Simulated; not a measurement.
# Run report: CuO₂, geometry relaxation (part 1 of 3)

CuO₂ (3 atoms in the cell), computed with DFT PBE+U+D3(BJ), scalar-relativistic, plane waves, PAW, Ueff = 4 eV on Cu d, spin-polarised.

The structure derives from a Materials Project entry. It belongs to a series of runs on one base structure; here: 2 of 2 Na taken out, relaxed. Figures and captions count atoms from 1; the log counts them from 0 in places.

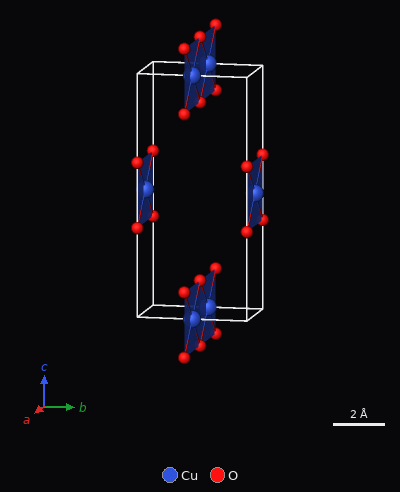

Fig. 1: The starting structure (polyhedral view of the cell 2 times as large as that of the calculation, set on its symmetry axes, seen slightly off an axis; polyhedra are completed across the faces of the cell).

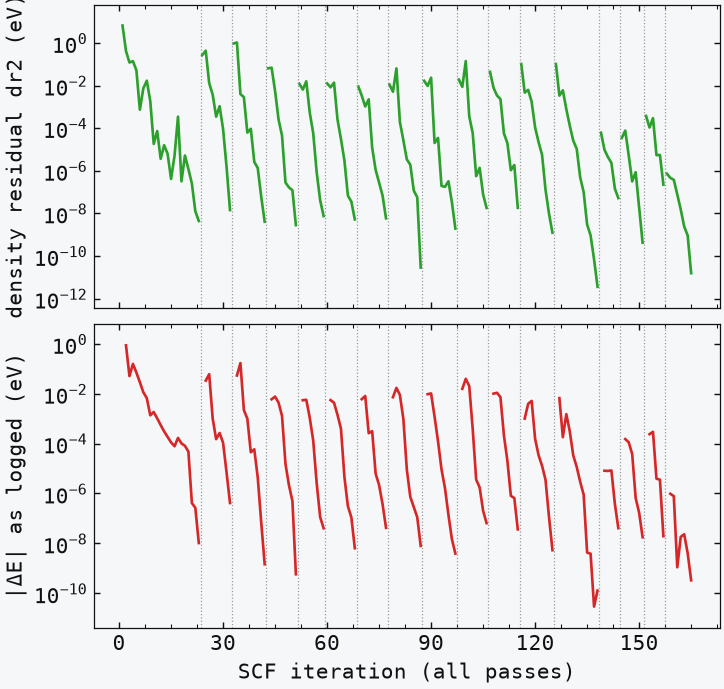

Fig. 2: Convergence of the self-consistent field: density residual dr2 and size of the energy change against the SCF iteration. The dotted lines part the SCF passes of the relaxation: geometry steps, rejected trials and re-solves on a re-selected basis. The 17 passes take 6 to 23 iterations each, 165 in all.

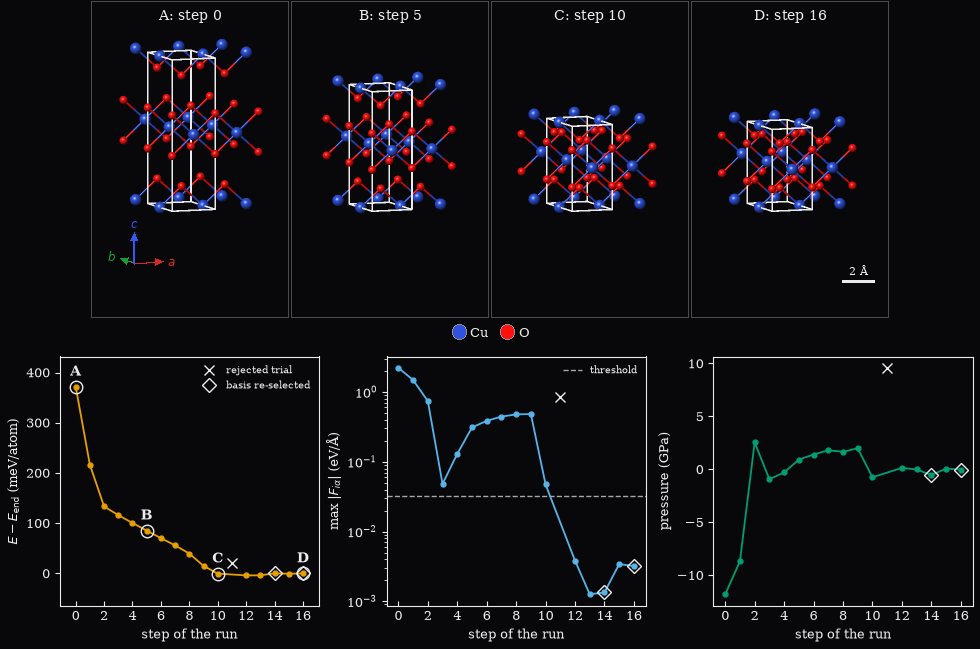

Fig. 3: Frames of the relaxation (ball-and-stick view of the cell 2 times as large as that of the calculation, set on its symmetry axes, repeated 2 × 2 × 1, seen slightly off an axis) above the curves, on which the letters mark them (the first geometry is step 0 here and step 1 in the log).

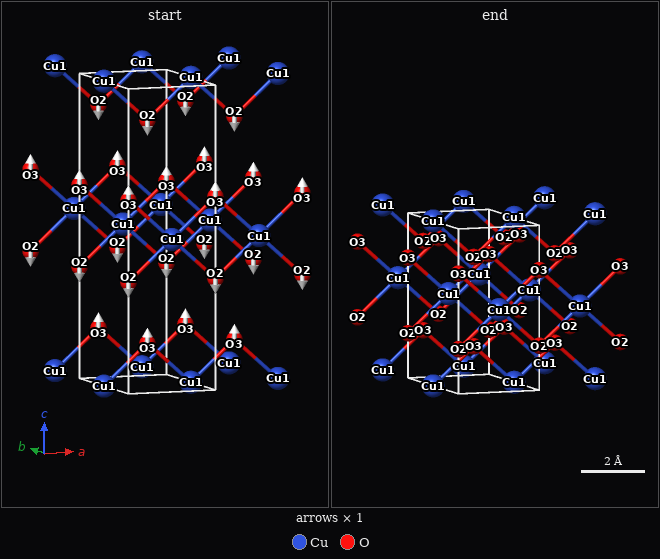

Fig. 4: Before (left) and after (right) the relaxation, at one scale (ball-and-stick view of the cell 2 times as large as that of the calculation, set on its symmetry axes, repeated 2 × 2 × 1, seen slightly off an axis). The white arrows give the displacements (without the part carried along by the change of the cell), at true length. The energy falls by 372 meV per atom in 14 geometry steps. The largest force component goes from 2.2 to 0.0032 eV/Å. Pressure: −11.80 GPa at the start and −0.02 GPa at the end. The line search rejected the trial step at point 11 (counted from 0) and went back. 1 further SCF at an unchanged geometry re-selected the plane-wave basis for the new cell. The largest moves relative to the cell, 0.51 Å, are those of O2 and O3. Cu stays in place. The volume changes by −48.1 %, with a 2.969 → 2.763 Å (−6.9 %), b 4.457 → 4.593 Å (+3.1 %), c 9.815 → 5.309 Å (−45.9 %). Distances before and after: Cu1–O2 1.984 → 1.841 Å. The space group stays Immm (No. 71). The energy change given includes the shifts at the re-selections in mid-walk, which come without any move. A last SCF at the same geometry on a re-selected plane-wave basis shifts the energy by +0.6 meV per atom. (Atoms are counted from 1 in the order of the input.)

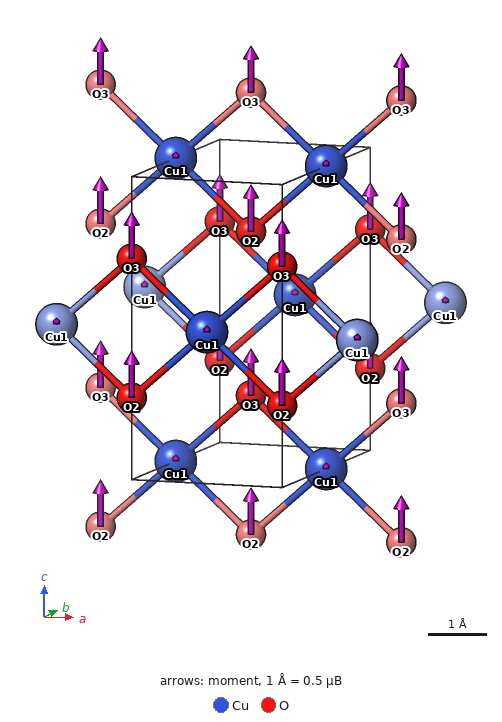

Fig. 5: Magnetic moments of the sites as pink arrows (ball-and-stick view of the cell 2 times as large as that of the calculation, set on its symmetry axes, seen slightly off an axis; neighbours outside the cell are drawn fainter; atoms are numbered from 1 in the order of the input); small moments hardly show. The run is collinear, so the axis drawn is arbitrary. Site moments: O2, O3 (0.42 μB); Cu1 (0.06 μB). They are counted near the atoms and needn't add up to the moment of the cell.

These pictures come from the run below.

Input:
```yaml
crystal:
  lattice:
    - [-1.4843726742, 2.2283964991, 4.9075196863]
    - [1.4843726742, -2.2283964991, 4.9075196863]
    - [1.4843726742, 2.2283964991, -4.9075196863]
  atoms:
    - { symbol: Cu, position: [0.5, 0.0, 0.5] }
    - { symbol: O, position: [0.3658722335, 0.3658722335, 0.0], spin: 0.48 }
    - { symbol: O, position: [0.6341277665, 0.6341277665, 0.0], spin: 0.48 }
basis:
  ecutwfc: 420
kpoints:
  mp_grid: { grid: [8, 8, 8] }
hamiltonian:
  xc: pbe
  dispersion: d3bj
  hubbard: { sites: [{ species: Cu, l: d, u_eff: 4.0 }] }
scf:
  occupations: { method: gaussian, width: 0.1 }
output:
  forces: true
  stress: true
  eigenvalues: true
  populations: true
magnetization:
  spin_polarized: true
relax:
  adjacent_minimum: "off"
  f_tol: 0.0325
  max_steps: 70
  cell: { stress_tol: 0.24 }
```

Launched with:
```bash
dft run input.yaml --threads 2 --pin off --max-ram 5120MiB --backend cpu --events-out ev --progress --plain --runs-dir out
```

Log:
```
basis.fft_grid_basis auto: the FFT boxes are laid along the combinations [[1, 0, 1], [0, 1, 1], [0, 0, 1]] of the cell's own vectors, 4.457, 2.969 and 5.590 Å long. The dense box has 30×20×40 points. Along the cell's own vectors, as sized, it would have 40×40×40, 2.67 times as many. Of the 8 symmetry operations that the crystal satisfies within crystal.symmetry.tolerance (time reversal apart; of a slab, those that keep its plane) the dense box along the cell's own vectors carries 8, and the one as laid loses 6 of those. basis.fft_grid_basis: typed keeps the cell's own vectors: state it where this run's energies or levels are differenced outside the engine with another run's, or held beside a run that keeps those vectors.
Cu: projections on atomic orbitals take those of the free atom [Ne] 3s2 3p6 3d10 4s1, of charge +0.00 (hamiltonian.pseudopotentials.projection_atoms); the dataset's partial waves leave at most 2.0e-6 of an orbital's norm unspanned inside its sphere
O: projections on atomic orbitals take those of the free atom [He] 2s2 2p4, of charge +0.00 (hamiltonian.pseudopotentials.projection_atoms); the dataset's partial waves leave at most 1.9e-8 of an orbital's norm unspanned inside its sphere
Engine: dft, x86_64-unknown-linux-gnu
Pseudopotentials: kind: paw
Pseudopotential: Cu, paw, valence charge 19, recommended cutoff 420 eV (normal), Cu.paw
Pseudopotential: O, paw, valence charge 6, recommended cutoff 420 eV (normal), O.paw
Functional definition: PBE
  parameter kappa = 0.804
  parameter beta = 0.06672455060314922
  exchange = pbe_x(kappa = kappa, mu = beta*pi^2/3)
  correlation = pbe_c(beta = beta)
Crystal: 3 atoms, lattice volume = 64.932 Å³
Basis set: ecut = 420 eV, 1275 PW (Γ), FFT grids on a1+a3, a2+a3, a3, exchange–correlation on 60×40×80 points (8 copies of the dense FFT grid, shifted against one another)
Bands: 20, of which v1, the nominal top of the filled ones, is band 16 counted from 1 (15 counted from 0)
Symmetry: 8 space group operations
Space group: Immm (ITA 71), of the structure as read, at distance tolerance 4.0e-5 Å
Magnetic group: BNS 71.533 (UNI 631), of the structure as read, at distance tolerance 4.0e-5 Å
k-points: 95 of 512
Non-local potential: Cu, projectors of the file, l = 0: 3, l = 1: 2, l = 2: 3, l = 3: 1
Non-local potential: O, projectors of the file, l = 0: 2, l = 1: 2, l = 2: 1
PAW form: soft (Blöchl's): semilocal exchange-correlation on the pseudo side does not see the compensation charge
PAW one-centre angular grid: Cu, 590 points (default); XC on 64 Gauss nodes
PAW one-centre angular grid: O, 110 points (default); XC on 64 Gauss nodes
Initial density: superposition of atomic densities (chi_scale 0.1, normalization cell, long waves kept (reshape's long-wave potential 0.19 eV rms))
Starting moments: Σ|m| = 0.96 μB on 2 of 3 sites
Initial wavefunctions: pseudopotential atomic-orbital guess
Functional: x = pbe(κ = 0.804, μ = 0.2195149727645171), c = pbe(β = 0.06672455060314922)
SCF iter   1: F=—  HF=-7753.774519 eV  |F-HF|=—  |Δ(HF+E_count)|=         —  Δρ=5.63e-2 (↑5.40e-2 ↓5.63e-2)  dr2=6.60e0  dr2_m=1.64e-1  M=1.091 μB ∫|m|=1.141 μB  β_m=1.00  ethr=3.10e-3  ⟨swp⟩=5.7  Hψ=17843  notcnv=0
preconditioner: auto → none  [metal: Δε(μ)=0.007 eV  Ē_g=11.660 eV  σ=0.100 eV  W_gap=0.04  n_scr=14 (ndim 8)  ℏωp=22.1 eV  f_vac=0.389  D(μ)=4.52/eV (n_scr^D=42)  sad-step TF]
SCF iter   2: F=—  HF=-7752.901312 eV  |F-HF|=—  |Δ(HF+E_count)|=   8.73e-1  Δρ=2.56e-2 (↑2.18e-2 ↓2.56e-2)  dr2=4.15e-1  dr2_m=2.92e-2  M=1.000 μB ∫|m|=1.096 μB  β_m=0.30  ethr=3.10e-3  ⟨swp⟩=3.1  Hψ=9320  notcnv=0
SCF iter   3: F=—  HF=-7752.952459 eV  |F-HF|=—  |Δ(HF+E_count)|=   5.11e-2  Δρ=1.42e-2 (↑1.27e-2 ↓1.42e-2)  dr2=1.21e-1  dr2_m=1.49e-2  M=1.000 μB ∫|m|=1.097 μB  β_m=1.00  ethr=1.34e-3  ⟨swp⟩=2.0  Hψ=7961  notcnv=0
SCF iter   4: F=—  HF=-7753.110137 eV  |F-HF|=—  |Δ(HF+E_count)|=   1.58e-1  Δρ=1.14e-2 (↑8.34e-3 ↓1.14e-2)  dr2=1.40e-1  dr2_m=2.13e-3  M=1.000 μB ∫|m|=1.093 μB  β_m=0.30  ethr=3.91e-4  ⟨swp⟩=2.2  Hψ=6951  notcnv=0
SCF iter   5: F=—  HF=-7753.180761 eV  |F-HF|=—  |Δ(HF+E_count)|=   7.06e-2  Δρ=6.41e-3 (↑4.95e-3 ↓6.41e-3)  dr2=5.17e-2  dr2_m=5.51e-4  M=1.000 μB ∫|m|=1.094 μB  β_m=1.00  ethr=3.91e-4  ⟨swp⟩=2.0  Hψ=5606  notcnv=0
SCF iter   6: F=—  HF=-7753.209751 eV  |F-HF|=—  |Δ(HF+E_count)|=   2.90e-2  Δρ=8.87e-4 (↑8.43e-4 ↓8.87e-4)  dr2=7.35e-4  dr2_m=1.03e-4  M=1.000 μB ∫|m|=1.094 μB  β_m=1.00  ethr=1.67e-4  ⟨swp⟩=2.5  Hψ=5860  notcnv=0
SCF iter   7: F=—  HF=-7753.221208 eV  |F-HF|=—  |Δ(HF+E_count)|=   1.15e-2  Δρ=1.98e-3 (↑1.98e-3 ↓1.72e-3)  dr2=7.41e-3  dr2_m=1.46e-5  M=1.000 μB ∫|m|=1.096 μB  β_m=1.00  ethr=2.37e-6  ⟨swp⟩=2.0  Hψ=6367  notcnv=0
SCF iter   8: F=—  HF=-7753.227861 eV  |F-HF|=—  |Δ(HF+E_count)|=   6.65e-3  Δρ=3.64e-3 (↑2.24e-3 ↓3.64e-3)  dr2=1.69e-2  dr2_m=3.65e-4  M=1.000 μB ∫|m|=1.097 μB  β_m=1.00  ethr=2.37e-6  ⟨swp⟩=2.2  Hψ=7277  notcnv=0
SCF iter   9: F=—  HF=-7753.229229 eV  |F-HF|=—  |Δ(HF+E_count)|=   1.37e-3  Δρ=1.04e-3 (↑8.41e-4 ↓1.04e-3)  dr2=1.85e-3  dr2_m=3.68e-5  M=1.000 μB ∫|m|=1.099 μB  β_m=0.30  ethr=2.37e-6  ⟨swp⟩=2.1  Hψ=7742  notcnv=0
SCF iter  10: F=—  HF=-7753.231082 eV  |F-HF|=—  |Δ(HF+E_count)|=   1.85e-3  Δρ=2.66e-4 (↑2.20e-4 ↓2.66e-4)  dr2=1.82e-5  dr2_m=2.21e-5  M=1.000 μB ∫|m|=1.100 μB  β_m=1.00  ethr=2.37e-6  ⟨swp⟩=2.0  Hψ=5335  notcnv=0
SCF iter  11: F=—  HF=-7753.232113 eV  |F-HF|=—  |Δ(HF+E_count)|=   1.03e-3  Δρ=3.53e-4 (↑3.53e-4 ↓6.31e-5)  dr2=7.33e-5  dr2_m=1.53e-5  M=1.000 μB ∫|m|=1.102 μB  β_m=1.00  ethr=5.88e-8  ⟨swp⟩=2.0  Hψ=6819  notcnv=0
SCF iter  12: F=—  HF=-7753.232667 eV  |F-HF|=—  |Δ(HF+E_count)|=   5.55e-4  Δρ=2.12e-4 (↑2.12e-4 ↓1.33e-4)  dr2=3.65e-6  dr2_m=1.70e-5  M=1.000 μB ∫|m|=1.103 μB  β_m=1.00  ethr=5.88e-8  ⟨swp⟩=2.0  Hψ=6700  notcnv=0
SCF iter  13: F=—  HF=-7753.232976 eV  |F-HF|=—  |Δ(HF+E_count)|=   3.08e-4  Δρ=2.24e-4 (↑2.24e-4 ↓4.69e-5)  dr2=1.58e-5  dr2_m=1.06e-5  M=1.000 μB ∫|m|=1.104 μB  β_m=1.00  ethr=1.18e-8  ⟨swp⟩=2.0  Hψ=6241  notcnv=0
SCF iter  14: F=—  HF=-7753.233161 eV  |F-HF|=—  |Δ(HF+E_count)|=   1.86e-4  Δρ=1.83e-4 (↑1.83e-4 ↓7.36e-5)  dr2=6.30e-6  dr2_m=9.71e-6  M=1.000 μB ∫|m|=1.105 μB  β_m=1.00  ethr=1.18e-8  ⟨swp⟩=2.0  Hψ=5853  notcnv=0
SCF iter  15: F=—  HF=-7753.233273 eV  |F-HF|=—  |Δ(HF+E_count)|=   1.12e-4  Δρ=1.32e-4 (↑1.32e-4 ↓1.03e-4)  dr2=4.13e-7  dr2_m=8.18e-6  M=1.000 μB ∫|m|=1.106 μB  β_m=0.30  ethr=1.18e-8  ⟨swp⟩=2.1  Hψ=5863  notcnv=0
Mixer restart at iter 15: flushing history
spin-set hold released at iteration 15 (site moments' squared step at or under half its running peak, from the soft ceiling on): the magnetisation degrees of freedom join the quasi-Newton model from the next iteration; the mixer history was flushed
SCF iter  16: F=—  HF=-7753.233352 eV  |F-HF|=—  |Δ(HF+E_count)|=   7.86e-5  Δρ=2.23e-4 (↑2.23e-4 ↓1.23e-4)  dr2=5.08e-6  dr2_m=1.77e-5  M=1.000 μB ∫|m|=1.107 μB  β_m=0.60  ethr=1.33e-9  ⟨swp⟩=2.0  Hψ=6810  notcnv=0
SCF iter  17: F=—  HF=-7753.233521 eV  |F-HF|=—  |Δ(HF+E_count)|=   1.69e-4  Δρ=6.97e-4 (↑1.19e-4 ↓6.97e-4)  dr2=3.47e-4  dr2_m=5.03e-5  M=1.000 μB ∫|m|=1.109 μB  β_m=0.16  ethr=1.33e-9  ⟨swp⟩=3.2  Hψ=9075  notcnv=0  recentre
SCF iter  18: F=—  HF=-7753.233419 eV  |F-HF|=—  |Δ(HF+E_count)|=   1.02e-4  Δρ=1.97e-4 (↑1.97e-4 ↓1.73e-4)  dr2=3.20e-7  dr2_m=2.03e-5  M=1.000 μB ∫|m|=1.108 μB  β_m=0.30  ethr=1.33e-9  ⟨swp⟩=3.0  Hψ=9004  notcnv=0
SCF iter  19: F=—  HF=-7753.233501 eV  |F-HF|=—  |Δ(HF+E_count)|=   8.17e-5  Δρ=1.68e-4 (↑6.70e-5 ↓1.68e-4)  dr2=5.19e-6  dr2_m=7.98e-6  M=1.000 μB ∫|m|=1.111 μB  β_m=0.55  ethr=1.03e-9  ⟨swp⟩=2.6  Hψ=7669  notcnv=0
SCF iter  20: F=—  HF=-7753.233548 eV  |F-HF|=—  |Δ(HF+E_count)|=   4.77e-5  Δρ=4.43e-5 (↑1.59e-5 ↓4.43e-5)  dr2=1.21e-6  dr2_m=2.63e-7  M=1.000 μB ∫|m|=1.116 μB  β_m=0.55  ethr=1.03e-9  ⟨swp⟩=3.0  Hψ=8458  notcnv=0
SCF iter  21: F=—  HF=-7753.233549 eV  |F-HF|=—  |Δ(HF+E_count)|=   4.15e-7  Δρ=2.24e-5 (↑1.35e-5 ↓2.24e-5)  dr2=2.51e-7  dr2_m=8.53e-8  M=1.000 μB ∫|m|=1.117 μB  β_m=0.60  ethr=1.03e-9  ⟨swp⟩=2.0  Hψ=6439  notcnv=0
iter 22 did not close the SCF: its close was put off for a magnetic moment that had not settled (scf_convergence_deferred on its scf_iter line)
SCF iter  22: F=-7753.233549 eV  HF=-7753.233549 eV  |F-HF|=6.74e-9  |Δ(HF+E_count)|=   2.66e-7  Δρ=4.14e-6 (↑4.09e-6 ↓4.14e-6)  dr2=1.25e-8  dr2_m=6.59e-9  M=1.000 μB ∫|m|=1.117 μB  β_m=0.77  ethr=3.23e-10  ⟨swp⟩=2.7  Hψ=14133  notcnv=0
SCF iter  23: F=-7753.233549 eV  HF=-7753.233549 eV  |F-HF|=3.99e-9  |Δ(HF+E_count)|=   1.03e-8  Δρ=1.83e-6 (↑1.75e-6 ↓1.83e-6)  dr2=4.38e-9  dr2_m=6.58e-10  M=1.000 μB ∫|m|=1.117 μB  ethr=4.04e-11  ⟨swp⟩=1.8  Hψ=11240  notcnv=0
SCF 1 converged in 23 iterations: F = -7753.233549 eV  dr2 = 4.38e-9
  greatest PAW one-centre occupation: 1.000 electrons in one spin orbital (limit 2), on the Cu atom at site 0 (counted from 0), in its partial waves of l = 0
relax step   1: F+E_penalty+E_count = -7753.23354903 eV  Δ(F+E_penalty+E_count) = +0.000e0 eV  max|allowed force component| = 2.220e0 eV/Å  Δτ_max = 0.0000 Å  P = -11.803 GPa  Ω = 64.932 Å³  (23 SCF iters, dr2 threshold 1.00e-7 eV, accepted)
Crystal: 3 atoms, lattice volume = 59.316 Å³
Basis set: ecut = 420 eV, 1141 PW (Γ), FFT grids on a1+a3, a2+a3, a3, exchange–correlation on 60×40×80 points (8 copies of the dense FFT grid, shifted against one another)
Initial density: handed on by an earlier stage of this run
Starting moments: Σ|m| = 0.96 μB on 2 of 3 sites; this step starts from the density that it was given
Initial wavefunctions: those handed on with the density
iter 1 solved again at ethr=8.64e-4 eV; its pass at ethr=3.10e-3 eV (dr2=2.68e-1 eV) is discarded
```

Time and hardware: the PBE+U+D3(BJ) cell relaxation behind this (3 atoms in its input) took 99 s of wall time on 2 threads of Intel Xeon Platinum 8488C (Sapphire Rapids), with a peak memory of 0.66 GiB. The host was shared with other jobs. The program was a development build.
